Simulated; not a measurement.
**Geometry relaxation, with input and output: C10H3NSi10 (part 1 of 3)**

- system: C10H3NSi10 (slab, 48 atoms in the cell)
- method: DFT PBE+D3(BJ), scalar-relativistic, plane waves, PAW, no spin polarisation

The structure derives from an entry of the Crystallography Open Database. The input holds or restrains some coordinates. Forces given for the steps count only the free coordinates. It belongs to a series of runs on one base structure; here: 2 NH3 a cell, donor, over a bridge Si-C site.

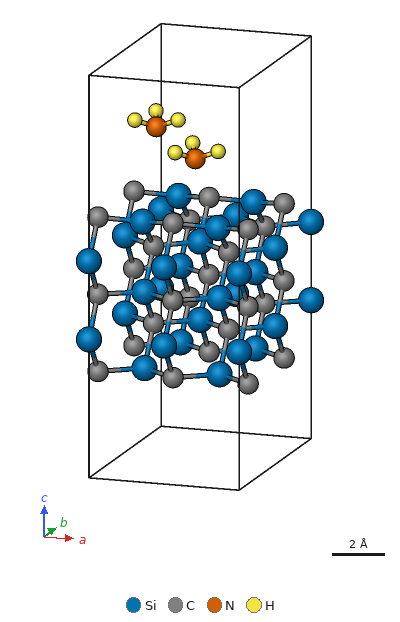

*The structure as given in the input (ball-and-stick view of the cell of the calculation, with the vacuum cut short, seen slightly off an axis). An atom can appear more than once, as a periodic image.*

### Input
```yaml
crystal:
  lattice:
    - [6.1499993395, 0.0, 0.0]
    - [0.0, 8.6974124746, 0.0]
    - [0.0, 0.0, 24.5431993395]
  atoms:
    - { symbol: Si, position: [0.25, 0.75, 0.3259558744] }
    - { symbol: Si, position: [0.25, 0.25, 0.3259558744] }
    - { symbol: Si, position: [0.75, 0.75, 0.3259558744] }
    - { symbol: Si, position: [0.75, 0.25, 0.3259558744] }
    - { symbol: C, position: [0.5, 0.125, 0.3259558744] }
    - { symbol: C, position: [0.5, 0.625, 0.3259558744] }
    - { symbol: C, position: [0.0, 0.125, 0.3259558744] }
    - { symbol: C, position: [0.0, 0.625, 0.3259558744] }
    - { symbol: Si, position: [0.5, 0.5, 0.3886005122] }
    - { symbol: Si, position: [0.5, 0.0, 0.3886005122] }
    - { symbol: Si, position: [0.0, 0.5, 0.3886005122] }
    - { symbol: Si, position: [0.0, 0.0, 0.3886005122] }
    - { symbol: C, position: [0.75, 0.875, 0.3886005122] }
    - { symbol: C, position: [0.75, 0.375, 0.3886005122] }
    - { symbol: C, position: [0.25, 0.875, 0.3886005122] }
    - { symbol: C, position: [0.25, 0.375, 0.3886005122] }
    - { symbol: Si, position: [0.75, 0.2458310477, 0.4506243742] }
    - { symbol: Si, position: [0.75, 0.7458310477, 0.4506243742] }
    - { symbol: Si, position: [0.25, 0.2458310477, 0.4506243742] }
    - { symbol: Si, position: [0.25, 0.7458310477, 0.4506243742] }
    - { symbol: C, position: [0.0, 0.6217759473, 0.4519231592] }
    - { symbol: C, position: [0.0, 0.1217759473, 0.4519231592] }
    - { symbol: C, position: [0.5, 0.6217759473, 0.4519231592] }
    - { symbol: C, position: [0.5, 0.1217759473, 0.4519231592] }
    - { symbol: Si, position: [0.0, -0.0017934021, 0.5163489724] }
    - { symbol: Si, position: [0.0, 0.4982065979, 0.5163489724] }
    - { symbol: Si, position: [0.5, -0.0017934021, 0.5163489724] }
    - { symbol: Si, position: [0.5, 0.4982065979, 0.5163489724] }
    - { symbol: C, position: [0.25, 0.3754557946, 0.514385714] }
    - { symbol: C, position: [0.25, 0.8754557946, 0.514385714] }
    - { symbol: C, position: [0.75, 0.3754557946, 0.514385714] }
    - { symbol: C, position: [0.75, 0.8754557946, 0.514385714] }
    - { symbol: Si, position: [0.25, 0.7227765968, 0.5668851842] }
    - { symbol: Si, position: [0.25, 0.2227765968, 0.5668851842] }
    - { symbol: Si, position: [0.75, 0.7227765968, 0.5668851842] }
    - { symbol: Si, position: [0.75, 0.2227765968, 0.5668851842] }
    - { symbol: C, position: [0.5, 0.1246887761, 0.5775238267] }
    - { symbol: C, position: [0.5, 0.6246887761, 0.5775238267] }
    - { symbol: C, position: [0.0, 0.1246887761, 0.5775238267] }
    - { symbol: C, position: [0.0, 0.6246887761, 0.5775238267] }
    - { symbol: "N", position: [0.625, 0.1737326864, 0.6810148168] }
    - { symbol: H, position: [0.5344869029, 0.0827428409, 0.697035548] }
    - { symbol: H, position: [0.781701782, 0.1638005013, 0.697035548] }
    - { symbol: H, position: [0.5588113151, 0.2746547172, 0.697035548] }
    - { symbol: "N", position: [1.125, 0.6737326864, 0.6810148168] }
    - { symbol: H, position: [1.2796742896, 0.6534005827, 0.697035548] }
    - { symbol: H, position: [1.0725612508, 0.7786205377, 0.697035548] }
    - { symbol: H, position: [1.0227644596, 0.5891769389, 0.697035548] }
basis:
  ecutwfc: 420
kpoints:
  mp_grid: { grid: [3, 2, 1] }
hamiltonian:
  xc: pbe
  dispersion: d3bj
scf:
  occupations: { method: gaussian, width: 0.05 }
output:
  forces: true
  eigenvalues: true
  write_density: true
  write_potential: true
  elf: true
  volumetric_format: npy
relax:
  adjacent_minimum: "off"
  f_tol: 0.04
  max_steps: 100
  constraints: [{ sites: [0, 1, 2, 3, 4, 5, 6, 7, 8, 9, 10, 11, 12, 13, 14, 15] }]
efield:
  axis: 3
  dipole_correction: true
  ramp_width: 0.04
```

Launched with:
```bash
dft run input.yaml --threads 4 --pin off --max-ram 10240MiB --backend cpu --events-out ev --progress --plain --runs-dir out
```

### Output
```
Engine: dft, x86_64-unknown-linux-gnu
Pseudopotentials: kind: paw
Pseudopotential: Si, paw, valence charge 4, recommended cutoff 420 eV (normal), Si.paw
Pseudopotential: C, paw, valence charge 4, recommended cutoff 420 eV (normal), C.paw
Pseudopotential: N, paw, valence charge 5, recommended cutoff 420 eV (normal), N.paw
Pseudopotential: H, paw, valence charge 1, recommended cutoff 420 eV (normal), H.paw
Functional definition: PBE
  parameter kappa = 0.804
  parameter beta = 0.06672455060314922
  exchange = pbe_x(kappa = kappa, mu = beta*pi^2/3)
  correlation = pbe_c(beta = beta)
Crystal: 48 atoms, lattice volume = 1312.793 Å³
Basis set: ecut = 420 eV, 25679 PW (Γ), exchange–correlation on 90×120×360 points (8 copies of the dense FFT grid, shifted against one another)
Bands: 136, of which v1, the nominal top of the filled ones, is band 88 counted from 1 (87 counted from 0)
Symmetry: 1 space group operations
Space group: P1 (ITA 1), of the structure as read, at distance tolerance 1.1e-4 Å
k-points: 4 of 6 (time reversal used)
Non-local potential: Si, projectors of the file, l = 0: 2, l = 1: 2, l = 2: 2
Non-local potential: C, projectors of the file, l = 0: 2, l = 1: 2, l = 2: 1
Non-local potential: N, projectors of the file, l = 0: 2, l = 1: 2, l = 2: 1
Non-local potential: H, projectors of the file, l = 0: 2, l = 1: 1
PAW form: soft (Blöchl's): semilocal exchange-correlation on the pseudo side does not see the compensation charge
PAW one-centre angular grid: Si, 110 points (default); XC on 64 Gauss nodes
PAW one-centre angular grid: C, 110 points (default); XC on 64 Gauss nodes
PAW one-centre angular grid: N, 110 points (default); XC on 64 Gauss nodes
PAW one-centre angular grid: H, 110 points (default); XC on 64 Gauss nodes
Initial density: superposition of atomic densities (neutral atoms: chi_scale 0, normalization atom), corrected by the library's trained network
Initial wavefunctions: pseudopotential atomic-orbital guess
Functional: x = pbe(κ = 0.804, μ = 0.2195149727645171), c = pbe(β = 0.06672455060314922)
SCF iter   1: F=—  HF=-18595.214382 eV  |F-HF|=—  |Δ(HF+E_count)|=         —  Δρ=5.59e-3  dr2=1.28e0  ethr=1.77e-3  p=0.384 e·Å  D=5.29e-2 V/Å  ΔV_dip=-1.30 eV  dr2_dipole=1.20e-1  V_vac-E_F(+/−)=3.86/5.15 eV  ⟨swp⟩=7.8  Hψ=3067  notcnv=0  defer=109
efield: sawtooth ramp at fractional position 0.9915 (placed from the atoms, in the widest stretch of the axis that holds none; the zero of the levels goes with the place), width 0.0400; the density the first Hamiltonian is built on has a dipole p = 0.384 e·Å; the dipole correction subtracts the counter field D = 5.29e-2 V/Å, which shifts the + side's vacuum level by -1.30 eV against the − side's; the planar-averaged density in the ramp window peaks in size at 2.6e-5 e/Å³
preconditioner: auto → LDOS  [insulator: Δε(μ)=0.063 eV  Ē_g=10.968 eV  σ=0.050 eV  W_gap=0.62  n_scr=164 (ndim 8)  ℏωp=13.6 eV  f_vac=0.552  D(μ)=7.01/eV (n_scr^D=16)  ε∞_Penn≈2.5  β→1.0]
SCF iter   2: F=—  HF=-18595.144814 eV  |F-HF|=—  |Δ(HF+E_count)|=   6.96e-2  Δρ=5.21e-3  dr2=7.36e-1  ethr=7.29e-4  p=0.609 e·Å  D=8.40e-2 V/Å  ΔV_dip=-2.06 eV  dr2_dipole=1.58e-2  V_vac-E_F(+/−)=2.75/4.81 eV  ⟨swp⟩=3.0  Hψ=1027  notcnv=0  defer=165
SCF iter   3: F=—  HF=-18595.032144 eV  |F-HF|=—  |Δ(HF+E_count)|=   1.13e-1  Δρ=1.55e-3  dr2=1.06e-1  ethr=4.18e-4  p=0.550 e·Å  D=7.59e-2 V/Å  ΔV_dip=-1.86 eV  dr2_dipole=2.26e-2  V_vac-E_F(+/−)=3.14/5.00 eV  ⟨swp⟩=2.0  Hψ=758  notcnv=0  defer=165
SCF iter   4: F=—  HF=-18595.023375 eV  |F-HF|=—  |Δ(HF+E_count)|=   8.77e-3  Δρ=4.20e-4  dr2=8.33e-3  ethr=6.05e-5  p=0.553 e·Å  D=7.63e-2 V/Å  ΔV_dip=-1.87 eV  dr2_dipole=1.57e-3  V_vac-E_F(+/−)=3.11/4.98 eV  ⟨swp⟩=2.0  Hψ=455  notcnv=0  defer=165
SCF iter   5: F=—  HF=-18595.022619 eV  |F-HF|=—  |Δ(HF+E_count)|=   7.56e-4  Δρ=2.58e-4  dr2=1.70e-3  ethr=4.73e-6  p=0.562 e·Å  D=7.75e-2 V/Å  ΔV_dip=-1.90 eV  dr2_dipole=2.16e-4  V_vac-E_F(+/−)=3.08/4.99 eV  ⟨swp⟩=2.0  Hψ=734  notcnv=0  defer=165
SCF iter   6: F=—  HF=-18595.022522 eV  |F-HF|=—  |Δ(HF+E_count)|=   9.71e-5  Δρ=9.44e-5  dr2=5.82e-4  ethr=9.65e-7  p=0.560 e·Å  D=7.72e-2 V/Å  ΔV_dip=-1.89 eV  dr2_dipole=1.95e-4  V_vac-E_F(+/−)=3.10/4.99 eV  ⟨swp⟩=2.0  Hψ=615  notcnv=0  defer=165
SCF iter   7: F=—  HF=-18595.022514 eV  |F-HF|=—  |Δ(HF+E_count)|=   8.68e-6  Δρ=5.10e-5  dr2=1.34e-4  ethr=3.31e-7  p=0.558 e·Å  D=7.70e-2 V/Å  ΔV_dip=-1.89 eV  dr2_dipole=4.47e-5  V_vac-E_F(+/−)=3.10/4.99 eV  ⟨swp⟩=2.8  Hψ=723  notcnv=0  defer=165
SCF iter   8: F=-18595.022521 eV  HF=-18595.022527 eV  |F-HF|=6.18e-6  |Δ(HF+E_count)|=   1.37e-5  Δρ=2.61e-5  dr2=1.54e-5  ethr=2.27e-8  p=0.557 e·Å  D=7.68e-2 V/Å  ΔV_dip=-1.88 eV  dr2_dipole=6.10e-7  V_vac-E_F(+/−)=3.10/4.99 eV  ⟨swp⟩=35.2  Hψ=7823  notcnv=0
SCF 1 converged in 8 iterations: F = -18595.022521 eV  dr2 = 1.54e-5
  greatest PAW one-centre occupation: 0.803 electrons in one spin orbital (limit 2), on the N atom at site 44 (counted from 0), in its partial waves of l = 0
relax step   1: F+E_penalty+E_count = -18595.02252113 eV  Δ(F+E_penalty+E_count) = +0.000e0 eV  max|allowed force component| = 1.498e0 eV/Å  Δτ_max = 0.0000 Å  (8 SCF iters, dr2 threshold 4.00e-5 eV, accepted)
Initial density: handed on by an earlier stage of this run
Initial wavefunctions: those handed on with the density
iter 1 solved again at ethr=4.39e-4 eV; its pass at ethr=3.10e-3 eV (dr2=7.72e-1 eV) is discarded
SCF iter   1: F=—  HF=-18595.659013 eV  |F-HF|=—  |Δ(HF+E_count)|=         —  Δρ=1.11e-2  dr2=7.91e-1  ethr=4.39e-4  p=0.557 e·Å  D=7.68e-2 V/Å  ΔV_dip=-1.88 eV  dr2_dipole=1.32e-3  V_vac-E_F(+/−)=3.12/5.00 eV  ⟨swp⟩=1.8  Hψ=2068  notcnv=0  defer=161
efield: sawtooth ramp at fractional position 0.9915 (handed on by an earlier solve), width 0.0400; the density the first Hamiltonian is built on has a dipole p = 0.557 e·Å; the dipole correction subtracts the counter field D = 7.68e-2 V/Å, which shifts the + side's vacuum level by -1.88 eV against the − side's; the planar-averaged density in the ramp window peaks in size at 6.2e-7 e/Å³
preconditioner: auto → LDOS  [metal: Δε(μ)=0.029 eV  Ē_g=10.862 eV  σ=0.050 eV  W_gap=0.31  n_scr=164 (ndim 8)  ℏωp=13.6 eV  f_vac=0.550  D(μ)=9.62/eV (n_scr^D=32)  β→1.0]
SCF iter   2: F=—  HF=-18595.594774 eV  |F-HF|=—  |Δ(HF+E_count)|=   6.42e-2  Δρ=4.22e-3  dr2=2.88e-1  ethr=4.39e-4  p=0.564 e·Å  D=7.77e-2 V/Å  ΔV_dip=-1.91 eV  dr2_dipole=1.95e-3  V_vac-E_F(+/−)=3.09/5.00 eV  ⟨swp⟩=3.0  Hψ=973  notcnv=0  defer=161
SCF iter   3: F=—  HF=-18595.485719 eV  |F-HF|=—  |Δ(HF+E_count)|=   1.09e-1  Δρ=1.05e-3  dr2=1.60e-2  ethr=1.64e-4  p=0.566 e·Å  D=7.80e-2 V/Å  ΔV_dip=-1.92 eV  dr2_dipole=1.79e-5  V_vac-E_F(+/−)=3.08/5.00 eV  ⟨swp⟩=2.8  Hψ=1075  notcnv=0  defer=163
SCF iter   4: F=—  HF=-18595.482768 eV  |F-HF|=—  |Δ(HF+E_count)|=   2.95e-3  Δρ=5.63e-4  dr2=4.72e-3  ethr=9.07e-6  p=0.593 e·Å  D=8.17e-2 V/Å  ΔV_dip=-2.00 eV  dr2_dipole=4.97e-4  V_vac-E_F(+/−)=2.99/5.00 eV  ⟨swp⟩=2.8  Hψ=753  notcnv=0  defer=163
SCF iter   5: F=—  HF=-18595.481624 eV  |F-HF|=—  |Δ(HF+E_count)|=   1.14e-3  Δρ=1.09e-4  dr2=4.94e-4  ethr=2.68e-6  p=0.584 e·Å  D=8.05e-2 V/Å  ΔV_dip=-1.98 eV  dr2_dipole=1.87e-4  V_vac-E_F(+/−)=3.02/5.00 eV  ⟨swp⟩=2.0  Hψ=779  notcnv=0  defer=163
SCF iter   6: F=—  HF=-18595.481586 eV  |F-HF|=—  |Δ(HF+E_count)|=   3.79e-5  Δρ=5.89e-5  dr2=2.06e-4  ethr=2.80e-7  p=0.582 e·Å  D=8.02e-2 V/Å  ΔV_dip=-1.97 eV  dr2_dipole=6.65e-5  V_vac-E_F(+/−)=3.03/5.00 eV  ⟨swp⟩=2.0  Hψ=645  notcnv=0  defer=163
SCF iter   7: F=-18595.481518 eV  HF=-18595.481570 eV  |F-HF|=5.19e-5  |Δ(HF+E_count)|=   1.64e-5  Δρ=2.76e-5  dr2=4.32e-5  ethr=5.68e-8  p=0.581 e·Å  D=8.01e-2 V/Å  ΔV_dip=-1.96 eV  dr2_dipole=1.80e-5  V_vac-E_F(+/−)=3.03/4.99 eV  ⟨swp⟩=28.8  Hψ=6584  notcnv=0
SCF 2 converged in 7 iterations: F = -18595.481518 eV  dr2 = 4.32e-5
[... from here on the iterations of each SCF are left out, up to the last one ...]
relax step   2: F+E_penalty+E_count = -18595.48151811 eV  Δ(F+E_penalty+E_count) = -4.590e-1 eV  max|allowed force component| = 9.353e-1 eV/Å  Δτ_max = 0.1915 Å  (7 SCF iters, dr2 threshold 1.00e-4 eV, accepted)
[... from here on the SCF iterations and repeated set-up lines of each step are left out, up to the last step ...]
SCF 3 converged in 5 iterations: F = -18595.692501 eV  dr2 = 2.29e-5
relax step   3: F+E_penalty+E_count = -18595.69250104 eV  Δ(F+E_penalty+E_count) = -2.110e-1 eV  max|allowed force component| = 1.336e0 eV/Å  Δτ_max = 0.1951 Å  (5 SCF iters, dr2 threshold 5.47e-5 eV, accepted)
SCF 4 converged in 6 iterations: F = -18595.893344 eV  dr2 = 5.53e-6
relax step   4: F+E_penalty+E_count = -18595.89334445 eV  Δ(F+E_penalty+E_count) = -2.008e-1 eV  max|allowed force component| = 1.188e0 eV/Å  Δτ_max = 0.1949 Å  (6 SCF iters, dr2 threshold 1.00e-4 eV, accepted)
SCF 5 converged in 6 iterations: F = -18596.085632 eV  dr2 = 2.50e-6
relax step   5: F+E_penalty+E_count = -18596.08563207 eV  Δ(F+E_penalty+E_count) = -1.923e-1 eV  max|allowed force component| = 7.474e-1 eV/Å  Δτ_max = 0.1949 Å  (6 SCF iters, dr2 threshold 1.00e-4 eV, accepted)
SCF 6 converged in 6 iterations: F = -18596.264396 eV  dr2 = 4.18e-6
relax step   6: F+E_penalty+E_count = -18596.26439566 eV  Δ(F+E_penalty+E_count) = -1.788e-1 eV  max|allowed force component| = 4.087e-1 eV/Å  Δτ_max = 0.1988 Å  (6 SCF iters, dr2 threshold 1.00e-4 eV, accepted)
SCF 7 converged in 6 iterations: F = -18596.487527 eV  dr2 = 2.62e-5
relax step   7: F+E_penalty+E_count = -18596.48752668 eV  Δ(F+E_penalty+E_count) = -2.231e-1 eV  max|allowed force component| = 4.424e-1 eV/Å  Δτ_max = 0.1952 Å  (6 SCF iters, dr2 threshold 4.99e-5 eV, accepted)
SCF 8 converged in 6 iterations: F = -18596.734491 eV  dr2 = 2.26e-5
relax step   8: F+E_penalty+E_count = -18596.73449101 eV  Δ(F+E_penalty+E_count) = -2.470e-1 eV  max|allowed force component| = 5.082e-1 eV/Å  Δτ_max = 0.1951 Å  (6 SCF iters, dr2 threshold 5.85e-5 eV, accepted)
SCF 9 converged in 6 iterations: F = -18597.014120 eV  dr2 = 1.12e-5
relax step   9: F+E_penalty+E_count = -18597.01411973 eV  Δ(F+E_penalty+E_count) = -2.796e-1 eV  max|allowed force component| = 5.446e-1 eV/Å  Δτ_max = 0.1951 Å  (6 SCF iters, dr2 threshold 1.00e-4 eV, accepted)
SCF 10 converged in 6 iterations: F = -18597.308974 eV  dr2 = 5.97e-6
relax step  10: F+E_penalty+E_count = -18597.30897433 eV  Δ(F+E_penalty+E_count) = -2.949e-1 eV  max|allowed force component| = 5.438e-1 eV/Å  Δτ_max = 0.1997 Å  (6 SCF iters, dr2 threshold 1.00e-4 eV, accepted)
SCF 11 converged in 6 iterations: F = -18597.585540 eV  dr2 = 4.34e-6
relax step  11: F+E_penalty+E_count = -18597.58553995 eV  Δ(F+E_penalty+E_count) = -2.766e-1 eV  max|allowed force component| = 5.064e-1 eV/Å  Δτ_max = 0.1992 Å  (6 SCF iters, dr2 threshold 1.00e-4 eV, accepted)
SCF 12 converged in 6 iterations: F = -18597.830115 eV  dr2 = 3.43e-6
relax step  12: F+E_penalty+E_count = -18597.83011499 eV  Δ(F+E_penalty+E_count) = -2.446e-1 eV  max|allowed force component| = 3.811e-1 eV/Å  Δτ_max = 0.1947 Å  (6 SCF iters, dr2 threshold 1.00e-4 eV, accepted)
SCF 13 converged in 6 iterations: F = -18598.081435 eV  dr2 = 4.75e-6
relax step  13: F+E_penalty+E_count = -18598.08143547 eV  Δ(F+E_penalty+E_count) = -2.513e-1 eV  max|allowed force component| = 4.086e-1 eV/Å  Δτ_max = 0.2000 Å  (6 SCF iters, dr2 threshold 8.23e-5 eV, accepted)
SCF 14 converged in 6 iterations: F = -18598.330040 eV  dr2 = 3.86e-6
relax step  14: F+E_penalty+E_count = -18598.33004012 eV  Δ(F+E_penalty+E_count) = -2.486e-1 eV  max|allowed force component| = 3.032e-1 eV/Å  Δτ_max = 0.1949 Å  (6 SCF iters, dr2 threshold 9.46e-5 eV, accepted)
SCF 15 converged in 6 iterations: F = -18598.587877 eV  dr2 = 5.44e-6
relax step  15: F+E_penalty+E_count = -18598.58787658 eV  Δ(F+E_penalty+E_count) = -2.578e-1 eV  max|allowed force component| = 3.594e-1 eV/Å  Δτ_max = 0.1958 Å  (6 SCF iters, dr2 threshold 5.06e-5 eV, accepted)
SCF 16 converged in 6 iterations: F = -18598.805632 eV  dr2 = 5.57e-6
relax step  16: F+E_penalty+E_count = -18598.80563235 eV  Δ(F+E_penalty+E_count) = -2.178e-1 eV  max|allowed force component| = 7.981e-1 eV/Å  Δτ_max = 0.1921 Å  (6 SCF iters, dr2 threshold 7.11e-5 eV, accepted)
SCF 17 converged in 6 iterations: F = -18599.073520 eV  dr2 = 5.52e-6
relax step  17: F+E_penalty+E_count = -18599.07352033 eV  Δ(F+E_penalty+E_count) = -2.679e-1 eV  max|allowed force component| = 2.937e-1 eV/Å  Δτ_max = 0.1950 Å  (6 SCF iters, dr2 threshold 1.00e-4 eV, accepted)
SCF 18 converged in 6 iterations: F = -18599.268714 eV  dr2 = 5.68e-6
relax step  18: F+E_penalty+E_count = -18599.26871381 eV  Δ(F+E_penalty+E_count) = -1.952e-1 eV  max|allowed force component| = 3.387e-1 eV/Å  Δτ_max = 0.2000 Å  (6 SCF iters, dr2 threshold 1.17e-5 eV, accepted)
SCF 19 converged in 6 iterations: F = -18599.428420 eV  dr2 = 3.25e-6
relax step  19: F+E_penalty+E_count = -18599.42841973 eV  Δ(F+E_penalty+E_count) = -1.597e-1 eV  max|allowed force component| = 2.516e-1 eV/Å  Δτ_max = 0.1930 Å  (6 SCF iters, dr2 threshold 1.55e-5 eV, accepted)
SCF 20 converged in 6 iterations: F = -18599.551382 eV  dr2 = 3.51e-6
relax step  20: F+E_penalty+E_count = -18599.55138237 eV  Δ(F+E_penalty+E_count) = -1.230e-1 eV  max|allowed force component| = 2.040e-1 eV/Å  Δτ_max = 0.2000 Å  (6 SCF iters, dr2 threshold 3.49e-5 eV, accepted)
SCF 21 converged in 6 iterations: F = -18599.650205 eV  dr2 = 3.67e-6
relax step  21: F+E_penalty+E_count = -18599.65020454 eV  Δ(F+E_penalty+E_count) = -9.882e-2 eV  max|allowed force component| = 1.797e-1 eV/Å  Δτ_max = 0.2000 Å  (6 SCF iters, dr2 threshold 2.30e-5 eV, accepted)
SCF 22 converged in 6 iterations: F = -18599.729774 eV  dr2 = 3.39e-6
relax step  22: F+E_penalty+E_count = -18599.72977358 eV  Δ(F+E_penalty+E_count) = -7.957e-2 eV  max|allowed force component| = 1.414e-1 eV/Å  Δτ_max = 0.2000 Å  (6 SCF iters, dr2 threshold 2.12e-5 eV, accepted)
SCF 23 converged in 6 iterations: F = -18599.791618 eV  dr2 = 2.92e-6
relax step  23: F+E_penalty+E_count = -18599.79161760 eV  Δ(F+E_penalty+E_count) = -6.184e-2 eV  max|allowed force component| = 8.589e-2 eV/Å  Δτ_max = 0.2000 Å  (6 SCF iters, dr2 threshold 1.24e-5 eV, accepted)
SCF 24 converged in 8 iterations: F = -18599.826072 eV  dr2 = 4.06e-8
```

The PBE+D3(BJ) relaxation behind this (48 atoms in its input) took 12 min on 4 threads of Intel Xeon Platinum 8488C (Sapphire Rapids), with a peak memory of 3 GiB. The host was shared with other jobs. The program was a development build.
